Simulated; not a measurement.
**Single-point calculation, with input and output: CH10AsNSi**

- system: CH10AsNSi
- method: RKS PBE0-D4/def2-TZVPP

The geometry is a transition state. The reaction was set up to form Si1–As8 and N2–H7 and to break Si1–N2 and H7–As8 (atoms counted from 1 in the order of the input); sticks are drawn by distance alone. The geometry comes from this level: PBE0-D4/def2-TZVP.

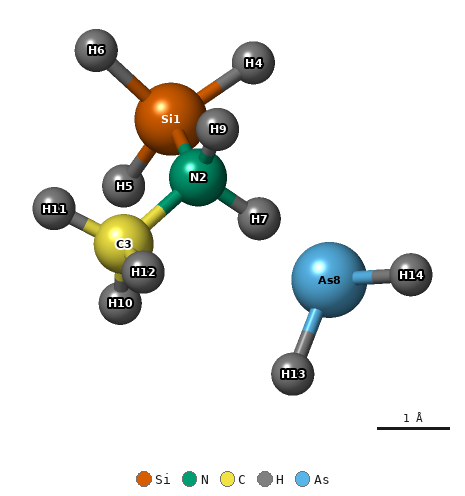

The structure as given in the input (ball-and-stick view, seen at a tilt; atoms are numbered from 1 in the order of the input).

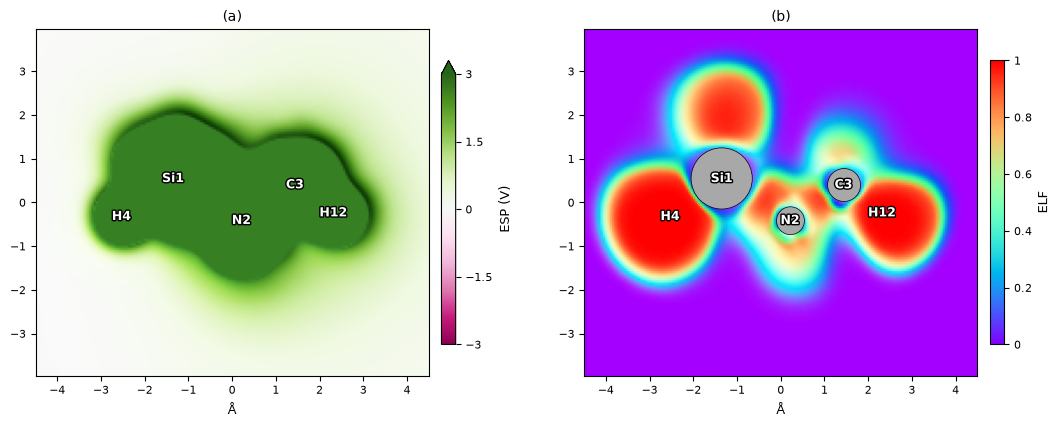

(a) electrostatic potential; (b) electron localisation function on the plane of atoms N2, C3 and H12. Grey discs, where drawn, cover atomic cores. The section cuts through Si, N, C and H sites. C–N (1.47 Å): the ELF peaks at about 0.90 between the atoms, which marks a shared electron pair. C–H (1.09 Å): the ELF climbs to about 1 towards the hydrogen, as it does in any bond to H; a covalent bond by its length. Si–H (1.47 Å): the ELF climbs to about 1 towards the hydrogen. The potential has no marked negative region in this plane.

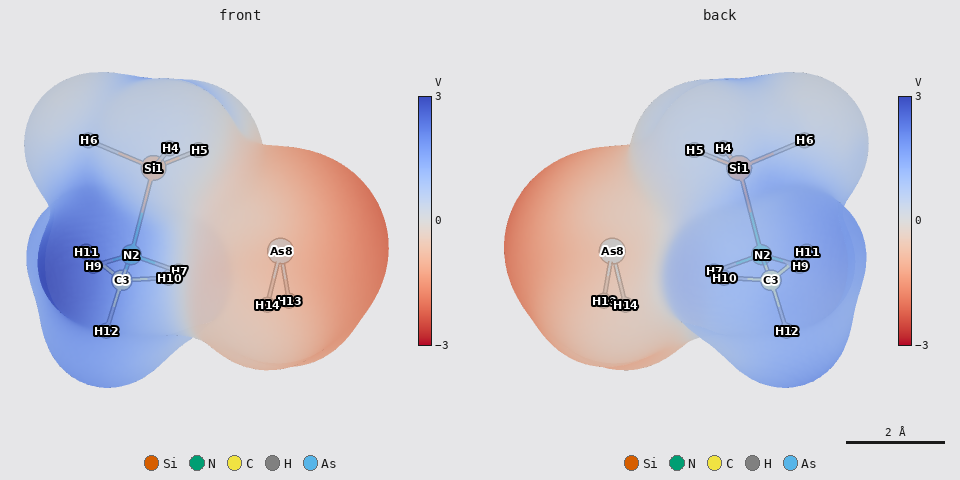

The molecular electrostatic potential painted on the density surface at 0.002 e/bohr³, seen at a tilt and from behind; red is negative and blue positive. A positive charge is drawn to the negative regions and a negative charge to the positive ones.

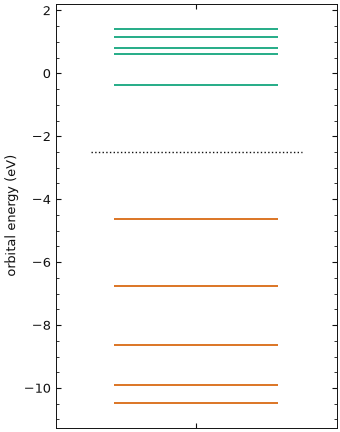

Orbital energies near the frontier; the dotted line parts filled from empty levels, and levels within 0.02 eV of each other stand side by side. Highest filled −4.64 eV, lowest empty −0.36 eV, 4.28 eV apart.

The input that produced these results follows, with the program's output.

**Input**
```yaml
crystal:
  periodic: [false, false, false]
  atoms:
    - {symbol: Si, position_ang: [-0.090258, 0.032417, 1.588347]}
    - {symbol: N, position_ang: [0.544041, -0.589769, -0.032897]}
    - {symbol: C, position_ang: [-0.424071, -1.380245, -0.811342]}
    - {symbol: H, position_ang: [0.878699, 0.938502, 2.225898]}
    - {symbol: H, position_ang: [-1.496315, 0.456229, 1.489047]}
    - {symbol: H, position_ang: [-0.062971, -1.271536, 2.327340]}
    - {symbol: H, position_ang: [0.632126, 0.421828, -0.472189]}
    - {symbol: As, position_ang: [0.002149, 2.492637, -0.438907]}
    - {symbol: H, position_ang: [1.439783, -1.067692, 0.056211]}
    - {symbol: H, position_ang: [-1.243790, -0.712180, -1.082739]}
    - {symbol: H, position_ang: [-0.806610, -2.215390, -0.224448]}
    - {symbol: H, position_ang: [0.041993, -1.753844, -1.722110]}
    - {symbol: H, position_ang: [-0.746890, 2.087246, -1.710354]}
    - {symbol: H, position_ang: [1.332015, 2.561997, -1.191757]}
basis:
  gaussian: {orbitals: def2-TZVPP}
hamiltonian: {xc: pbe0, dispersion: d4}
output: {orbitals: {seedname: orbitals}}
```

Command:
```bash
dft run in.yaml --threads 8 --pin off --events-out ev --progress --plain --max-ram 19148MiB
```

**Output**
```
Functional definition: PBE0
  name "PBE0"
  cite "Adamo & Barone, J. Chem. Phys. 110, 6158 (1999) doi:10.1063/1.478522"
  cite "Perdew, Burke & Ernzerhof, Phys. Rev. Lett. 77, 3865 (1996) doi:10.1103/PhysRevLett.77.3865"
  parent pbe
  parameter a = 0.25
  parameter kappa = 0.804
  parameter beta = 0.06672455060314922
  exchange = (1 - a)*pbe_x(kappa = kappa, mu = beta*pi^2/3) + a*exact_x
  correlation = pbe_c(beta = beta)
1639 factors; their error is unknown
mean field evaluation 1: about -71389.7316 eV, gradient 4.9e1 eV
mean field evaluation 2: about -71386.8036 eV, gradient 6.0e1 eV
mean field evaluation 4: about -71394.6929 eV, gradient 3.3e0 eV
mean field evaluation 8: about -71394.7167 eV, gradient 2.5e-2 eV
mean field evaluation 16: about -71394.9748 eV, gradient 7.6e-5 eV
mean field -71394.97482229 eV, -2623.7169314670 hartree, gradient 7.6e-5 eV, S^2 0.000000; 0 other end points of the search recorded, 0 dependent functions left out
reference -71394.97485731 eV, -2623.7169327541 hartree; 35, 35 occupied and 257, 257 virtual orbitals, 1639 factors
Total energy: -71395.24675799 eV, -2623.7269249198 hartree
```

**Results in brief**

| quantity | value |
| --- | --- |
| outcome | converged |
| total energy | −71395.2468 eV |
| mean-field energy | −71394.9749 eV |
| dispersion energy | −0.2719 eV |
| SCF solution under orbital rotations | stable |
| HOMO | −4.64 eV |
| LUMO | −0.36 eV |
| hardware | 8 threads of Arm Neoverse V1, 23 GiB of memory available, shared host |
| wall time | 2.8 s (CPU time 20 s) |
| peak memory | 0.95 GiB |
